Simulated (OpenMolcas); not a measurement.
**Eu³⁺ among point charges: CASSCF levels and susceptibility**

Aim: the splitting of the states of Eu³⁺ in the field of 7 point charges, its lowest levels with spin-orbit coupling and its magnetic susceptibility.

Method: state-averaged CASSCF, spin-orbit coupling by RASSI with atomic mean-field integrals. Code: OpenMolcas 26.06.

## 1. Starting point

| Property | Result |
| --- | --- |
| Species | Eu³⁺ (europium, Z = 63, 60 electrons) |
| Basis | ANO-RCC-VDZP [7s6p4d2f1g], 68 functions |
| Scalar Hamiltonian | DKH2, point nucleus |
| Inactive shells | 1s 2s 2p 3s 3p 3d 4s 4p 4d 5s 5p |
| Active space | 6 electrons in 7 orbitals (4f) |
| Some configurations of this space | 4f6 |
| Orbitals | optimised for the highest spin of each parity, averaged over all roots |

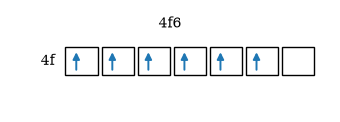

Occupation of the outer shells (arrows by Hund's rule).

The ion sits among 7 point charges of -1.5 e arranged as a pentagonal bipyramid (D5h), 3.01 Å from the ion, with the axial distance 3.431 Å.

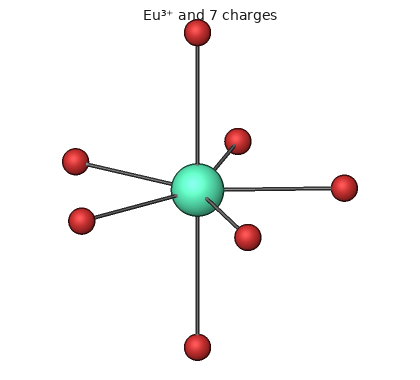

The ion and the point charges (red).

Each step is its own input file, run in one work folder so that later steps find the files of earlier ones. Labels, J, g values, rates, χT and fits are worked out afterwards by a script from the matrices that RASSI stores.

## 2. One- and two-electron integrals

a.inp

```
&GATEWAY
Coord
1

Eu 0.0 0.0 0.0
Basis=ANO-RCC-VDZP
Group=NoSym
NoMove
AngMom=0.0 0.0 0.0
AMFI
XField
7 Angstrom 0
3.010000 0.000000 0.000000 -1.500000
0.930141 2.862680 0.000000 -1.500000
-2.435141 1.769234 0.000000 -1.500000
-2.435141 -1.769234 0.000000 -1.500000
0.930141 -2.862680 0.000000 -1.500000
0.000000 0.000000 3.431400 -1.500000
0.000000 0.000000 -3.431400 -1.500000
&SEWARD
```

Standard output:

```text
Basis set label: EU.ANO-RCC...7S6P4D2F1G.

      Electronic valence basis set:
      ------------------
      Associated Effective Charge  63.000000 au
      Associated Actual Charge     63.000000 au
      Nuclear Model: Point charge

      Shell  nPrim  nBasis  Cartesian Spherical Contaminant
         s      25       7        X
         p      22       6        X
         d      15       4                 X
         f      11       2                 X
         g       4       1                 X
                  Relativistic Douglas-Kroll-Hess integrals:
                    - DKH order of Hamiltonian: 2
                    - DKH order of Properties : 0
                  Atomic mean-field integrals
```

## 3. CASSCF: septets, 7 roots

a.inp

```
&RASSCF
FileOrb=start.orb
Symmetry=1
Spin=7
nActEl=6 0 0
Inactive=27
Ras2=7
CIRoot=7 7 1
SDav=7
CIMx=300
Iter=120 100
PrWF=0.3
OrbListing=Nothing
MaxOrb=0
>>> COPY $Project.JobIph JOB001
```

start.orb holds the contracted functions of the basis, ordered by shell, or the orbitals of the step before.

Standard output, cut to the lines that bear on the results:

```text
[...]
      Number of active orbitals                  7
[...]
      Spin quantum number                      3.0
[...]
      Active orbitals                            7
[...]
      Number of CSFs                             7
      Number of root(s) required                 7
[...]
      Convergence after  8 iterations
[...]
      Natural orbitals and occupation numbers for root  1
      sym 1:   1.000000   0.000000   1.000000   1.000000   1.000000   1.000000   1.000000
      Natural orbitals and occupation numbers for root  2
      sym 1:  -0.000000   1.000000   1.000000   1.000000   1.000000   1.000000   1.000000
      Natural orbitals and occupation numbers for root  3
      sym 1:   1.000000   1.000000   1.000000   1.000000   1.000000  -0.000000   1.000000
::    RASSCF root number  1 Total energy: -10838.87294077
::    RASSCF root number  2 Total energy: -10838.87294077
::    RASSCF root number  3 Total energy: -10838.87081441
::    RASSCF root number  4 Total energy: -10838.87081441
::    RASSCF root number  5 Total energy: -10838.87017206
::    RASSCF root number  6 Total energy: -10838.87017206
::    RASSCF root number  7 Total energy: -10838.87004856
```

## 4. Reference wave functions, quintets, 140 roots

a.inp

```
&RASSCF
FileOrb=start.orb
Symmetry=1
Spin=5
nActEl=6 0 0
Inactive=27
Ras2=7
CIRoot=140 140 1
SDav=140
CIMx=300
Iter=120 100
PrWF=0.3
OrbListing=Nothing
MaxOrb=0
CIOnly
>>> COPY $Project.JobIph JOB002
```

Standard output, cut to the lines that bear on the results:

```text
[...]
      Number of active orbitals                  7
[...]
      Spin quantum number                      2.0
[...]
      Active orbitals                            7
[...]
      Number of CSFs                           140
      Number of root(s) required               140
[...]
      Natural orbitals and occupation numbers for root  1
      sym 1:   0.771812   0.771813   0.905858   0.924171   0.895040   0.905858   0.825448
      Natural orbitals and occupation numbers for root  2
      sym 1:   0.771812   0.771813   0.905858   0.924171   0.825448   0.895040   0.905858
      Natural orbitals and occupation numbers for root  3
      sym 1:   0.785927   0.880637   0.909481   0.769496   0.924584   0.911293   0.818581
::    RASSCF root number  1 Total energy: -10838.76084765
::    RASSCF root number  2 Total energy: -10838.76084765
::    RASSCF root number  3 Total energy: -10838.76043592
[...]
::    RASSCF root number 27 Total energy: -10838.73853937
::    RASSCF root number 28 Total energy: -10838.73853937
::    RASSCF root number 29 Total energy: -10838.73840595
::    RASSCF root number 30 Total energy: -10838.73840595
```

CIOnly: the orbitals of an earlier block are kept, and only the CI is solved.

## 5. CASSCF: triplets, 162 roots

a.inp

```
&RASSCF
FileOrb=start.orb
Symmetry=1
Spin=3
nActEl=6 0 0
Inactive=27
Ras2=7
CIRoot=162 162 1
SDav=588
CIMx=300
Iter=120 100
PrWF=0.3
OrbListing=Nothing
MaxOrb=0
CIOnly
>>> COPY $Project.JobIph JOB003
```

Standard output, cut to the lines that bear on the results:

```text
[...]
      Number of active orbitals                  7
[...]
      Spin quantum number                      1.0
[...]
      Active orbitals                            7
[...]
      Number of CSFs                           588
      Number of root(s) required               162
[...]
      Natural orbitals and occupation numbers for root  1
      sym 1:   0.851105   0.851105   0.859647   0.860358   0.859069   0.859069   0.859647
      Natural orbitals and occupation numbers for root  2
      sym 1:   0.841827   0.841660   0.867375   0.869005   0.861620   0.858955   0.859557
      Natural orbitals and occupation numbers for root  3
      sym 1:   0.841660   0.841827   0.859557   0.869005   0.858955   0.867375   0.861620
::    RASSCF root number  1 Total energy: -10838.66717068
::    RASSCF root number  2 Total energy: -10838.66715596
::    RASSCF root number  3 Total energy: -10838.66715596
[...]
::    RASSCF root number 27 Total energy: -10838.65744692
::    RASSCF root number 28 Total energy: -10838.65744690
::    RASSCF root number 29 Total energy: -10838.65742900
::    RASSCF root number 30 Total energy: -10838.65742900
```

CIOnly: the orbitals of an earlier block are kept, and only the CI is solved.

## 6. State interaction with spin-orbit coupling

a.inp

```
&RASSI
NrOfJobIphs=2 7 77
1 2 3 4 5 6 7
1 2 3 4 5 6 7 8 9 10 11 12 13 14 15 16 17 18 19 20 21 22 23 24 25 26 27
28 29 30 31 32 33 34 35 36 37 38 39 40 41 42 43 44 45 46 47 48 49 50 51
52 53 54 55 56 57 58 59 60 61 62 63 64 65 66 67 68 69 70 71 72 73 74 75
76 77
IphNames
JOB001
JOB002
EJob
SpinOrbit
DIPRint=1.0
SOCoupling=1000.0
Subsets=2
Property=9
'ANGMOM' 1 'ANGMOM' 2 'ANGMOM' 3 'MLTPL  1' 1 'MLTPL  1' 2 'MLTPL  1' 3
'AMFI' 1 'AMFI' 2 'AMFI' 3
SOProperty=3
'ANGMOM' 1 'ANGMOM' 2 'ANGMOM' 3
```

Standard output, cut to the lines that bear on the results:

```text
SPIN-FREE ENERGIES:
  (Shifted by EMIN (a.u.) =     -10838.8729407656)
 SF State       Relative EMIN(au)   Rel lowest level(eV)    D:o, cm**(-1)      L_eff
     1             0.0000000000        0.0000000000              0.0000         3.0
     2             0.0000000000        0.0000000000              0.0000         3.0
     3             0.0021263563        0.0578611035            466.6813         3.0
     4             0.0021263563        0.0578611035            466.6813         3.0
     5             0.0027687014        0.0753402025            607.6597         3.0
     6             0.0027687030        0.0753402456            607.6601         3.0
     7             0.0028922094        0.0787010265            634.7666         3.0
     8             0.1120931149        3.0502090441          24601.5951         2.0
     9             0.1120931149        3.0502090441          24601.5951         2.0
    10             0.1125048409        3.0614126816          24691.9585         2.0
[...]
Eigenvalues of complex Hamiltonian:
   -----------------------------------
  (Shifted by EMIN (a.u.) =     -10838.8729407656)
 SO State       Relative EMIN(au)   Rel lowest level(eV)    D:o, cm**(-1)     J-value
     1            -0.0162063127        0.0000000000              0.0000         0.3
     2            -0.0154490202        0.0206069777            166.2065         1.1
     3            -0.0139869701        0.0603913872            487.0894         0.8
     4            -0.0139869689        0.0603914202            487.0897         0.8
     5            -0.0117137475        0.1222489259            986.0041         1.9
     6            -0.0115032286        0.1279774378           1032.2076         1.8
     7            -0.0115032277        0.1279774605           1032.2078         1.8
     8            -0.0110072630        0.1414733478           1141.0595         1.1
     9            -0.0110072630        0.1414733479           1141.0595         1.1
    10            -0.0074075469        0.2394266136           1931.1059         2.4
    11            -0.0074075469        0.2394266136           1931.1059         2.4
[...]
```

Time for these steps: 93 s (1 thread, shared host).

States without spin-orbit coupling:

| state | degeneracy | E (cm-1) | free-ion L (%) |
| --- | --- | --- | --- |
| septet | 2 | 0 | F (100) |
| septet | 2 | 467 | F (100) |
| septet | 2 | 608 | F (100) |
| septet | 1 | 635 | F (100) |
| quintet | 2 | 24602 | D (100) |
| quintet | 2 | 24692 | D (100) |
| quintet | 1 | 24749 | D (100) |
| quintet | 2 | 28102 | L (100) |
| quintet | 2 | 28114 | L (100) |
| quintet | 2 | 28115 | L (100) |
| quintet | 2 | 28136 | L (100) |
| quintet | 2 | 28159 | L (100) |
| quintet | 2 | 28169 | L (100) |
| quintet | 2 | 28176 | L (100) |
| quintet | 1 | 28182 | L (100) |
| quintet | 2 | 28288 | L (100) |
| quintet | 2 | 29242 | G (100) |
| quintet | 2 | 29413 | G (100) |
| quintet | 2 | 29498 | G (100) |
| quintet | 2 | 29527 | G (100) |
| quintet | 1 | 29533 | G (100) |
| quintet | 2 | 33846 | H (100) |
| quintet | 1 | 33936 | H (100) |
| quintet | 2 | 33947 | H (100) |

With spin-orbit coupling:

```json
{"E (cm-1)": "0.0", "Degeneracy": "1", "2S+1": "7", "J": "0.35", "abs mJ (%)": "0 (100)", "g": ""}
{"E (cm-1)": "166.2", "Degeneracy": "1", "2S+1": "7", "J": "1.06", "abs mJ (%)": "0 (100)", "g": ""}
{"E (cm-1)": "487.1", "Degeneracy": "2", "2S+1": "7", "J": "1.14", "abs mJ (%)": "1 (100)", "g": "0.00 0.00 1.42"}
{"E (cm-1)": "986.0", "Degeneracy": "1", "2S+1": "7", "J": "1.92", "abs mJ (%)": "0 (100)", "g": ""}
{"E (cm-1)": "1032", "Degeneracy": "2", "2S+1": "7", "J": "1.99", "abs mJ (%)": "1 (100)", "g": "0.00 0.00 3.67"}
{"E (cm-1)": "1141", "Degeneracy": "2", "2S+1": "7", "J": "2.08", "abs mJ (%)": "2 (100)", "g": "0.00 0.00 4.89"}
{"E (cm-1)": "1931", "Degeneracy": "2", "2S+1": "7", "J": "3.00", "abs mJ (%)": "2 (100)", "g": "0.00 0.00 6.19"}
{"E (cm-1)": "1933", "Degeneracy": "2", "2S+1": "7", "J": "2.98", "abs mJ (%)": "1 (100)", "g": "0.00 0.00 3.37"}
{"E (cm-1)": "1935", "Degeneracy": "1", "2S+1": "7", "J": "2.98", "abs mJ (%)": "0 (100)", "g": ""}
{"E (cm-1)": "1968", "Degeneracy": "2", "2S+1": "7", "J": "3.06", "abs mJ (%)": "3 (100)", "g": "0.00 0.00 8.15"}
{"E (cm-1)": "2903", "Degeneracy": "2", "2S+1": "7", "J": "4.05", "abs mJ (%)": "4 (100)", "g": "0.00 0.00 11.36"}
{"E (cm-1)": "2936", "Degeneracy": "2", "2S+1": "7", "J": "3.99", "abs mJ (%)": "3 (100)", "g": "0.00 0.00 9.15"}
{"E (cm-1)": "2990", "Degeneracy": "2", "2S+1": "7", "J": "3.98", "abs mJ (%)": "2 (100)", "g": "0.00 0.00 6.36"}
{"E (cm-1)": "3026", "Degeneracy": "2", "2S+1": "7", "J": "3.99", "abs mJ (%)": "1 (100)", "g": "0.00 0.00 3.25"}
{"E (cm-1)": "3038", "Degeneracy": "1", "2S+1": "7", "J": "3.99", "abs mJ (%)": "0 (100)", "g": ""}
{"E (cm-1)": "3898", "Degeneracy": "2", "2S+1": "7", "J": "5.04", "abs mJ (%)": "5 (100)", "g": "0.00 0.00 14.62"}
{"E (cm-1)": "4031", "Degeneracy": "2", "2S+1": "7", "J": "4.98", "abs mJ (%)": "4 (100)", "g": "0.00 0.00 12.23"}
{"E (cm-1)": "4126", "Degeneracy": "2", "2S+1": "7", "J": "4.98", "abs mJ (%)": "3 (100)", "g": "0.00 0.00 9.36"}
{"E (cm-1)": "4194", "Degeneracy": "2", "2S+1": "7", "J": "4.99", "abs mJ (%)": "2 (100)", "g": "0.00 0.00 6.32"}
{"E (cm-1)": "4235", "Degeneracy": "2", "2S+1": "7", "J": "4.99", "abs mJ (%)": "1 (100)", "g": "0.00 0.00 3.19"}
{"E (cm-1)": "4249", "Degeneracy": "1", "2S+1": "7", "J": "5.00", "abs mJ (%)": "0 (100)", "g": ""}
{"E (cm-1)": "4944", "Degeneracy": "2", "2S+1": "7", "J": "6.00", "abs mJ (%)": "6 (100)", "g": "0.00 0.00 17.96"}
{"E (cm-1)": "5218", "Degeneracy": "2", "2S+1": "7", "J": "5.97", "abs mJ (%)": "5 (100)", "g": "0.00 0.00 15.32"}
{"E (cm-1)": "5365", "Degeneracy": "2", "2S+1": "7", "J": "5.98", "abs mJ (%)": "4 (100)", "g": "0.00 0.00 12.36"}
```

The table of states holds 24 of 45 computed; the rest, higher up, is left out. Principal g values are given for doublets only; a zero marks a field direction without first-order Zeeman splitting.

Powder χT (cm³ K/mol): 0.02 at 2 K, 0.04 at 5 K, 0.09 at 10 K, 0.17 at 20 K, 0.42 at 50 K, 0.76 at 100 K, 1.00 at 150 K, 1.17 at 200 K, 1.30 at 250 K, 1.41 at 300 K.

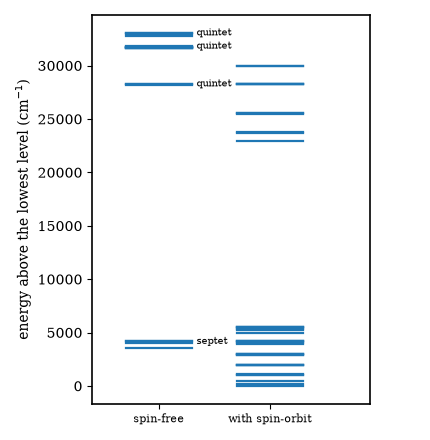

The states in the field without (left) and with (right) spin-orbit coupling.

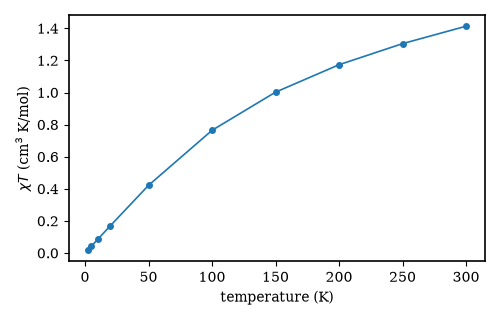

χT against temperature.

## 7. What came out

| quantity | value |
| --- | --- |
| method | CASSCF |
| spin-free ground state | septet, 2-fold in its orbital part |
| first state of the same spin within the active space | septet at 467 cm⁻¹ |
| lowest level | 1-fold |
| next level | 166.2 cm⁻¹ |
| χT at 300 K | 1.41 cm³ K/mol |
| effective moment at 300 K | 3.36 μB |

The spin-free ground state (septet) comes to 100 % from free-ion F terms and keeps the highest spin of the shell. The quintets, triplets rest on orbitals optimised for another spin in at least one step, which raises them against the optimised states. Not all states of the active space went into the spin-orbit step. High states of lower spin are left out of the spin-orbit mixing, and CASSCF puts spin-flip levels too high. Point charges carry no covalency, so the field is a model and not that of real ligands.

Time and hardware: the OpenMolcas run behind this took 93 s (wall time) on one thread (processor not recorded).
